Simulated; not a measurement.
# Electron–phonon scattering in HfB2 (P6/mmm), part 2 of 4

How good a conductor is HfB2 (P6/mmm) when only phonons scatter, and how much computing does the answer need?

DFT PBE, scalar-relativistic, plane waves, PAW.

So far. Step 2 (Relaxing cell and atoms): The largest force is now zero by symmetry and the largest stress component 0.0088 GPa. Step 3 (Tight relaxation): The largest force is now zero by symmetry and the largest stress component 0.0015 GPa, small enough for phonons. The relaxed cell has a = 3.144, c = 3.490 Å (conventional setting).

**4. Phonons by linear response: q 2×2×2, k 6×6×4**

Before any scattering is computed, the phonons show whether the structure is a minimum.

input.yaml reads:

```yaml
crystal:
  lattice:
    - [3.1440034686, 0.0, 0.0]
    - [-1.5720017343, 2.7227868734, 0.0]
    - [0.0, 0.0, 3.4898551749]
  atoms:
    - { symbol: Hf, position: [0.0, 0.0, 0.0] }
    - { symbol: B, position: [0.3333333333, 0.6666666667, 0.5] }
    - { symbol: B, position: [0.6666666667, 0.3333333333, 0.5] }
kpoints:
  mp_grid: { grid: [6, 6, 4] }
hamiltonian:
  xc: pbe
scf:
  occupations: { method: methfessel_paxton, width: 0.2 }
output:
  eigenvalues: true
phonons:
  method: dfpt
  qmesh: [2, 2, 2]
  temperatures: { t_max: 1000, t_step: 50 }
  qpath:
    path:
      - [[0.0, 0.0, 0.0], [0.5, 0.0, 0.0], [0.33333333, 0.33333333, 0.0], [0.0, 0.0, 0.0], [0.0, 0.0, 0.5], [0.5, 0.0, 0.5], [0.33333333, 0.33333333, 0.5], [0.0, 0.0, 0.5]]
      - [[0.5, 0.0, 0.5], [0.5, 0.0, 0.0]]
      - [[0.33333333, 0.33333333, 0.5], [0.33333333, 0.33333333, 0.0]]
    npoints: 10
```

The run is started by

```console
> dft run input.yaml --threads 4 --pin off --max-ram 10240MiB --backend cpu --events-out ev --progress --plain --runs-dir out
```

Numbers of over 12 decimals in the logs are rounded to 6 here.

The log of the run:

```text
Warning: phonons: the dynamical matrix that this run interpolates holds no multipole term above the dipole-dipole one, and a site of this crystal is no centre of inversion, so its interpolated transverse optical and acoustic branches and sound speeds can stay off near Gamma, and the density of states and the thermodynamics with them. What a run solves at a wave vector of phonons.qpoints, Gamma apart, where the deck admits one, is free of this, and under fd what a larger phonons.supercell samples
[...]
Crystal: 3 atoms, lattice volume = 29.875 Å³
Basis set: ecut = 420 eV, 563 PW (Γ), exchange–correlation on 48×48×48 points (8 copies of the dense FFT grid, shifted against one another)
Bands: 20, of which v1, the nominal top of the filled ones, is band 16 counted from 1 (15 counted from 0)
Symmetry: 24 space group operations
k-points: 21 of 144
[...]
SCF iter   1: F=—  HF=-16036.167930 eV  |F-HF|=—  |Δ(HF+E_count)|=         —  Δρ=2.83e-3  dr2=3.21e-3  ethr=1.77e-3  ⟨swp⟩=3.9  Hψ=1623  notcnv=0
[...]
SCF iter   8: F=-16036.166964 eV  HF=-16036.166964 eV  |F-HF|=3.64e-12  |Δ(HF+E_count)|=  2.18e-11  S|Δr|=    0.00e0  Δρ=1.03e-7  dr2=8.20e-13  ethr=1.00e-12  ⟨swp⟩=5.5  Hψ=1963  notcnv=0
SCF 1 converged in 8 iterations: F = -16036.166964 eV  dr2 = 8.20e-13
[...]
SCF iter   1: F=—  HF=-16036.166964 eV  |F-HF|=—  |Δ(HF+E_count)|=         —  Δρ=1.44e-7  dr2=2.29e-12  ethr=5.10e-9  ⟨swp⟩=3.6  Hψ=3073  notcnv=0
eigensolver tolerance schedule: the retry pair's looser diagonalisation over-reported the residual by 712029.22 of it (diagonalisation noise at an unbounded share of the residual, at the tolerance the schedule requests for it); recorded, not acted on — ethr = c·dr2/N_el stays at c = 1.0e-1
[...]
SCF iter   2: F=-16036.166964 eV  HF=-16036.166964 eV  |F-HF|=3.64e-12  |Δ(HF+E_count)|=   9.90e-9  S|Δr|=    0.00e0  Δρ=9.97e-8  dr2=1.31e-12  ethr=1.00e-12  ⟨swp⟩=5.9  Hψ=1742  notcnv=0
SCF 2 converged in 2 iterations: F = -16036.166964 eV  dr2 = 1.31e-12
phonons: the bands overlap, so this run is a metal and interpolates without the dipole-dipole term. If the crystal is really an insulator or semiconductor, its LO-TO splitting is missing
NSCF: frozen V_eff on 21 k-points
[...]
DFPT response loops at q = (0, 0, 0) (fractional): preconditioner auto → Kerker (q_TF=auto, 2.760 Å⁻¹) (partly filled bands, converged f_vac=0.000); β = 1.00, the filter's whole step (`scf.mixing.beta` (0.50) is not read by the response loops under this deck's `scf.mixing.preconditioner`; to damp them name `kerker` or `kerker_dos`, under which they read `scf.mixing.beta`, and type it under 1.00, their step now; both keys bind the ground state too); Broyden in place of MSR1
[...]
SCF converged after 8 iterations
Stability not checked: this state was not tested for a lower state beside it, because cold or Methfessel-Paxton smearing, or corrected tetrahedra, fill the levels in a way that the test cannot read (fill_not_monotonic; see scf.lower_state_search)
Free energy (F): -16036.166964 eV
[...]
Internal energy: -16036.166113 eV  (E = F + TS)
E sigma→0 (E₀):  -16036.166752 eV
Entropy (-TS):   -0.000851 eV (-0.284 meV/atom)
Fermi energy:    20.044972 eV
[...]
--- Band table (eV; the first three rows and the last of 21) ---
  k-point 0: bands = [... 12 lower, 17.3973, 17.5085, 17.5085, 17.6355, 24.3743, 24.3743, 24.9980, 24.9980]
  k-point 1: bands = [... 12 lower, 14.2714, 18.1249, 18.1249, 20.5297, 21.7784, 21.7784, 23.3189, 23.3189]
  k-point 2: bands = [... 12 lower, 12.0550, 19.2437, 19.2437, 20.7115, 20.7115, 21.3884, 21.3884, 22.5662]
  k-point 20: bands = [... 12 lower, 11.3118, 14.8909, 17.2382, 17.2382, 24.7834, 25.7910, 27.2404, 27.2404]
--- Phonons (Γ-DFPT): 4 representative perturbations + reference (Σ response iterations 12) ---
  ASR residual: 2.320e-5 → 0.000e0 eV/Å²; symmetrization residual: 4.858e-7 eV/Å²
  ASR residual per site (eV/Å²): 2.32e-5 1.99e-5 1.99e-5
  Γ frequencies (cm⁻¹): 0.00 0.00 0.00 434.71 439.44 439.44 527.33 751.17 751.17
--- Phonons (arbitrary-q DFPT): 4 irreducible q on the 2×2×2 mesh ---
  q = [0.0000, 0.0000, 0.0000] (star 1, of the zone-centre solve; hermiticity 6.64e-8, symmetrization 7.46e-12): -0.00 0.00 0.00 434.71 439.44 439.44 527.33 751.17 751.17
  q = [0.0000, 0.0000, -0.5000] (star 1, 4 solved perturbations in 120 linear systems a pass and spin channel, the states on 39 of 144 k-point pairs; hermiticity 6.05e-9, symmetrization 7.13e-9): 150.85 150.85 185.72 417.69 417.69 503.23 631.84 808.55 808.55
  q = [0.0000, -0.5000, 0.0000] (star 3, 6 solved perturbations on 39 of 144 k-point pairs; hermiticity 2.67e-8, symmetrization 4.52e-14): 144.77 169.30 208.66 494.93 509.04 516.61 679.09 707.33 746.30
[...]
sum rule: each row above includes the acoustic sum rule's correction from the zone centre's row sums; it moved no ω² by more than (0.71 cm⁻¹)²
  mesh force constants: q→R imaginary residual 1.04e-17; ASR residual 2.320e-5 → 0.000e0 eV/Å²; symmetrization residual 2.842e-14 eV/Å²
  interpolated dispersion: 93 rows × 9 modes
  density of states and harmonic sums: on the 24×24×18 q-mesh, interpolated from the force constants of a 2×2×2 supercell (no non-analytic term)
  largest difference from the sums on the solved wave vectors: F 5.99e-2 eV, S 9.22e-5 and C_V 3.23e-5 eV/K
  zero-point energy: 0.258574 eV/cell   skipped modes (ω ≤ 0): 3   left out of the sums: 3.22e-5 of the cell's modes: C_V's classical limit lies that fraction below 3 k_B per atom; for a crystal, a wire or a layer, F and S can be off by more, and a phonons.interpolated_qmesh denser along its periods is the remedy for the sampling
```

The job ended after 14 s (4 threads of Arm Neoverse V1, shared host; peak memory 0.46 GiB).

In the SCF lines HF is the Harris–Foulkes energy and dr2 the Hartree energy of the density residual, in eV; the loop may stop once dr2 is under the threshold and the program's other checks hold. Hψ counts applications of the Hamiltonian.

This step gave:

| Quantity | Value |
| --- | --- |
| zero point energy | 0.2586 eV/cell |
| share of imaginary modes in the plain interpolation between solved wavevectors | 0 |
| highest frequency, solved or plainly interpolated | 808.6 cm⁻¹ |
| Debye temperature (second moment) | 961 K |

Solved on the 2×2×2 mesh alone; all other wavevectors are interpolated. The phonon branches at the labelled points (cm⁻¹):

```tsv
point	branch 1	branch 2	branch 3	branch 4	branch 5	branch 6	branch 7	branch 8	branch 9
Γ	0	0	0	435	439	439	527	751	751
M	145	169	209	495	509	517	679	707	746
K	177	184	184	505	505	636	676	676	712
Γ	0	0	0	435	439	439	527	751	751
A	151	151	186	418	418	503	632	809	809
L	165	181	189	520	547	603	680	735	742
H	164	190	190	576	576	620	678	678	734
A	151	151	186	418	418	503	632	809	809
jump to L	165	181	189	520	547	603	680	735	742
M	145	169	209	495	509	517	679	707	746
jump to H	164	190	190	576	576	620	678	678	734
K	177	184	184	505	505	636	676	676	712
```

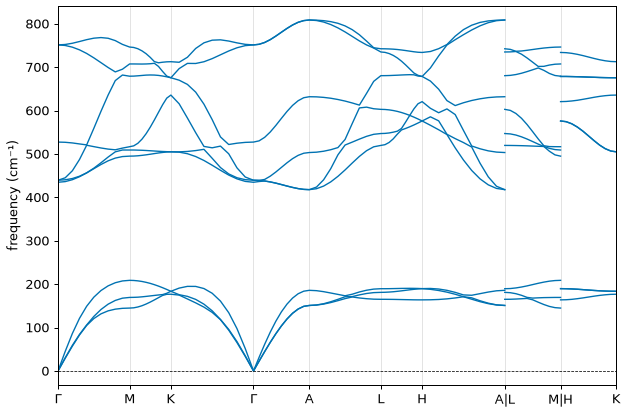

Phonon branches along the path.

Lowest modes at the softest wavevector of the mesh. Modes at q = (0.500, 0.000, 0.000), with each element's share of the kinetic energy:

```tsv
mode	frequency (cm⁻¹)	Hf %	B %
1	144.8	100	0
2	169.3	99	1
3	208.7	100	0
4	494.9	1	99
5	509.0	0	100
6	516.6	0	100
```

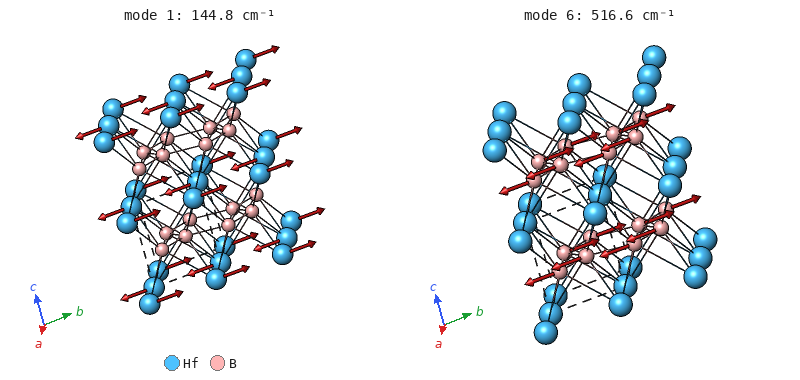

Displacement patterns of modes 1 and 6 at q = (0.500, 0.000, 0.000); arrows are exaggerated. 2×2×2 cells are drawn. Some periodic images of atoms are drawn too.

Among the solved wavevectors the lowest mode, translations apart, is 145 cm⁻¹, so these are real on this k mesh.

**5. Electron–phonon run: q 2×2×2, k 6×6×4, scattering 12×12×8**

The cheapest meshes give a first estimate and the cost of a run.

input.yaml, as its differences from that of step 4:

```diff
@@ -27 +27,6 @@
     npoints: 10
+  electrical_resistivity:
+    mesh: [12, 12, 8]
+    temperatures: [20.0, 50.0, 77.0, 100.0, 150.0, 200.0, 300.0, 400.0, 600.0, 800.0]
+  superconductivity: { mesh: [12, 12, 8], eliashberg_equations: false }
+  electron_occupations: "off"
```

The log of the run:

```text
[...]
Crystal: 3 atoms, lattice volume = 29.875 Å³
Basis set: ecut = 420 eV, 563 PW (Γ), exchange–correlation on 48×48×48 points (8 copies of the dense FFT grid, shifted against one another)
Bands: 20, of which v1, the nominal top of the filled ones, is band 16 counted from 1 (15 counted from 0)
Symmetry: 24 space group operations
k-points: 21 of 144
[...]
SCF iter   1: F=—  HF=-16036.167930 eV  |F-HF|=—  |Δ(HF+E_count)|=         —  Δρ=2.83e-3  dr2=3.21e-3  ethr=1.77e-3  ⟨swp⟩=3.9  Hψ=1623  notcnv=0
[...]
SCF iter   8: F=-16036.166964 eV  HF=-16036.166964 eV  |F-HF|=3.64e-12  |Δ(HF+E_count)|=  2.18e-11  S|Δr|=    0.00e0  Δρ=1.03e-7  dr2=8.20e-13  ethr=1.00e-12  ⟨swp⟩=5.5  Hψ=1963  notcnv=0
SCF 1 converged in 8 iterations: F = -16036.166964 eV  dr2 = 8.20e-13
[...]
SCF iter   2: F=-16036.166964 eV  HF=-16036.166964 eV  |F-HF|=3.64e-12  |Δ(HF+E_count)|=   9.90e-9  S|Δr|=    0.00e0  Δρ=9.97e-8  dr2=1.31e-12  ethr=1.00e-12  ⟨swp⟩=5.9  Hψ=1742  notcnv=0
SCF 2 converged in 2 iterations: F = -16036.166964 eV  dr2 = 1.31e-12
[...]
SCF iter   1: F=—  HF=-16036.167930 eV  |F-HF|=—  |Δ(HF+E_count)|=         —  Δρ=2.83e-3  dr2=3.21e-3  ethr=1.77e-3  ⟨swp⟩=3.9  Hψ=1623  notcnv=0
[...]
SCF iter   8: F=-16036.166964 eV  HF=-16036.166964 eV  |F-HF|=3.64e-12  |Δ(HF+E_count)|=  2.18e-11  S|Δr|=    0.00e0  Δρ=1.03e-7  dr2=8.23e-13  ethr=1.00e-12  ⟨swp⟩=3.3  Hψ=1185  notcnv=0
SCF 3 converged in 8 iterations: F = -16036.166964 eV  dr2 = 8.23e-13
[...]
SCF converged after 8 iterations
[...]
Free energy (F): -16036.166964 eV
[...]
Internal energy: -16036.166113 eV  (E = F + TS)
E sigma→0 (E₀):  -16036.166752 eV
Entropy (-TS):   -0.000851 eV (-0.284 meV/atom)
Fermi energy:    20.044972 eV
[...]
--- Band table (eV; the first three rows and the last of 21) ---
  k-point 0: bands = [... 12 lower, 17.3973, 17.5085, 17.5085, 17.6355, 24.3743, 24.3743, 24.9980, 24.9980]
  k-point 1: bands = [... 12 lower, 14.2714, 18.1249, 18.1249, 20.5297, 21.7784, 21.7784, 23.3189, 23.3189]
  k-point 2: bands = [... 12 lower, 12.0550, 19.2437, 19.2437, 20.7115, 20.7115, 21.3884, 21.3884, 22.5662]
  k-point 20: bands = [... 12 lower, 11.3118, 14.8909, 17.2382, 17.2382, 24.7834, 25.7910, 27.2404, 27.2404]
[...]
ASR residual: 2.700e-5 → 0.000e0 eV/Å²; symmetrization residual: 1.126e-8 eV/Å²
  ASR residual per site (eV/Å²): 2.70e-5 2.02e-5 2.02e-5
  Γ frequencies (cm⁻¹): 0.00 0.00 0.00 434.71 439.44 439.44 527.33 751.17 751.17
--- Phonons (arbitrary-q DFPT): 4 irreducible q on the 2×2×2 mesh ---
[...]
interpolated dispersion: 93 rows × 9 modes
[...]
--- Electrical resistivity: potentials and phonons of a 2×2×2 supercell ---
  scattering by harmonic phonons alone, with no dipole-dipole term; scattering by other electrons, impurities, surfaces and spin disorder is left out, and so is spin–orbit coupling
  the resistivity is that of a variational response, whose dependence on the energy is improved iteratively
  at the Fermi level of each mesh (of a tensor a third of its trace):
           mesh   spin    states/(eV spin)  plasma energy (eV)         λ      λ_tr    ħω_log (meV)
        12×12×8                     0.1142              4.3118    0.1084    0.1140          37.871
          6×6×4                     0.1324              4.7507    0.1257    0.1334          40.112
  resistivity on the deck's mesh, µΩ·cm:
     T (K)       trace/3  mesh converged            xx            yy            zz    lowest order   relaxation time
     20.00     4.9403e-4              no     4.4134e-4     4.4134e-4     5.9942e-4       1.1686e-3         5.7302e-4
     50.00     8.1976e-2              no     6.7781e-2     6.7781e-2     1.1037e-1       1.3380e-1         8.4102e-2
     77.00     3.8906e-1              no     3.0974e-1     3.0974e-1     5.4772e-1       4.9068e-1         3.8638e-1
    100.00     7.6255e-1              no     5.9712e-1     5.9712e-1      1.0934e0       8.7370e-1         7.4629e-1
    150.00      1.7240e0              no      1.3424e0      1.3424e0      2.4871e0        1.8690e0          1.6726e0
    200.00      2.8780e0              no      2.2565e0      2.2565e0      4.1212e0        3.0748e0          2.7896e0
    300.00      5.5784e0              no      4.4502e0      4.4502e0      7.8349e0        5.8313e0          5.4120e0
    400.00      8.4233e0              no      6.8109e0      6.8109e0      1.1648e1        8.7085e0          8.1817e0
    600.00      1.3972e1              no      1.1492e1      1.1492e1      1.8932e1        1.4418e1          1.3592e1
    800.00      1.9318e1              no      1.6052e1      1.6052e1      2.5851e1        2.0096e1          1.8804e1
  mean free path at 20 K (of a tensor a third of its trace): 736873 nm by what each carries, 539847 by the Fermi surface alone
  Hall coefficient in a weak field at 20 K (a third of the trace): -2.710e-9 m³/C (how far it moves between the two finest meshes is not known); by each state's relaxation time: -3.105e-9 m³/C; by a constant relaxation time: -1.789e-9 m³/C
[...]
the resistivity times a path that all electrons share, by the Fermi surface of the deck's mesh alone (a third of the trace): 2.687e-15 Ω·m²
  not converged in the mesh (λ; λ_tr; the resistivity at 20 K by 80.13 %; the resistivity at 50 K by 19.65 %; the resistivity at 77 K by 12.23 %; the resistivity at 100 K by 9.90 %; the resistivity at 150 K by 8.19 %; the resistivity at 200 K by 7.56 %; the resistivity at 300 K by 6.76 %; the resistivity at 400 K by 6.36 %; the resistivity at 600 K by 6.25 %; the resistivity at 800 K by 6.44 %): between neighbouring  [...]
  vibrations of 8 cells: unjudged by the run; compare a larger repeat
  the changes of the potential over all sites missed a rigid shift's by 0.00 % (the site terms' by 0.03 %)
  between the force constants' wavevectors the phonons are obtained by Fourier interpolation alone: phonons.electron_occupations is off
--- Superconductivity: potentials and phonons of a 2×2×2 supercell ---
  pairing by harmonic phonons, in the closed forms alone; spin fluctuations are left out, and so is spin–orbit coupling
           mesh         λ    ħω_log (meV)  μ* declared at (meV)
        12×12×8    0.1084          37.871               54.451
          6×6×4    0.1257          40.112               56.223
  λ by the species' shares of the modes' patterns: Hf 0.0556, B 0.0528
  transition temperature on the deck's mesh (K), isotropic and anisotropic, restricted to the Fermi surface (FSR) and over the full bandwidth (FBW), and the last with the density of states resolved in a narrower window:
        μ*   McMillan   Allen–Dynes      iso. FSR      iso. FBW    aniso. FSR    aniso. FBW  narrow window
      0.08      0.000         0.000             -             -             -             -              -
      0.10      0.000         0.000             -             -             -             -              -
      0.12          -             -             -             -             -             -              -
      0.13          -             -             -             -             -             -              -
      0.14          -             -             -             -             -             -              -
      0.16          -             -             -             -             -             -              -
      0.20          -             -             -             -             -             -              -
  not judged without the Eliashberg equations: between neighbouring meshes, the two finest first, λ moves by 15.93 %
  vibrations of 8 cells: unjudged by the run; compare a larger repeat
[...]
```

It took 36 s on 4 threads; peak memory 0.58 GiB; 2.1 min of CPU time.

Numbers from this step:

```
resistivity at 300 K                 : 5.578 μΩ cm, mean of the axes
coupling constant λ                  : 0.1084
density of states at the Fermi level : 0.1142 states/eV a spin and cell
log mean phonon energy ħω_log        : 37.87 meV
transport coupling constant λ_tr     : 0.1113, 0.1113, 0.1194 (xx, yy, zz)
Drude plasma energy                  : 4.6, 4.6, 3.668 eV (xx, yy, zz)
resistivity times mean free path     : 23, 23, 34.59 × 10⁻¹⁶ Ω m² (xx, yy, zz)
second-moment phonon energy ħω₂      : 54.45 meV
```

Some points of the scattering mesh along the symmetry lines, up to three branches each (those of largest λ), at most 39 rows; the frequencies are those of the scattering step, which can differ from the solved and plainly interpolated ones; single rows converge slowly. Mode couplings:

```tsv
q1	q2	q3	branch	ħω (meV)	λ_q	half width (meV)
0.3333	0.3333	0	1	21.91	0.0168	0.00289
0.3333	0.3333	0	2	22.75	0.0396	0.00736
0.3333	0.3333	0	3	22.75	0.0396	0.00736
0	0	0.375	1	17.13	0.013	0.00137
0	0	0.375	2	17.13	0.013	0.00137
0	0	0.375	3	21.49	0.039	0.00646
0.4167	0.1667	0.5	1	20.38	0.0138	0.00206
0.4167	0.1667	0.5	2	22.87	0.0221	0.00415
0.4167	0.1667	0.5	7	84.55	0.0108	0.0278
0.5	0	0.375	1	20.57	0.00912	0.00139
0.5	0	0.375	3	23.82	0.00883	0.0018
0.5	0	0.375	8	90.93	0.00865	0.0257
0.3333	0.3333	0	1	21.91	0.0168	0.00289
0.3333	0.3333	0	2	22.75	0.0396	0.00736
0.3333	0.3333	0	3	22.75	0.0396	0.00736
```

By its own test the run is not converged in the mesh. λ = 0.108 and 5.58 μΩ cm at 300 K. The run's own test puts 7 % between its two finest meshes on the component of the resistivity at 300 K that moves most, so it is not converged. By the run's own test λ moves by 16 % between its two finest scattering meshes.

[end of part 2 of 4]

[Logs are printed without paths, hosts, clocks, repeated set-up lines and the standing remarks that a program may print on its own settings, such as how far it seeks lower states.]

[Hosts, paths, dates, database ids (printed as entryN), source tags and the programs' standing remarks are cut or masked in the printed files.]
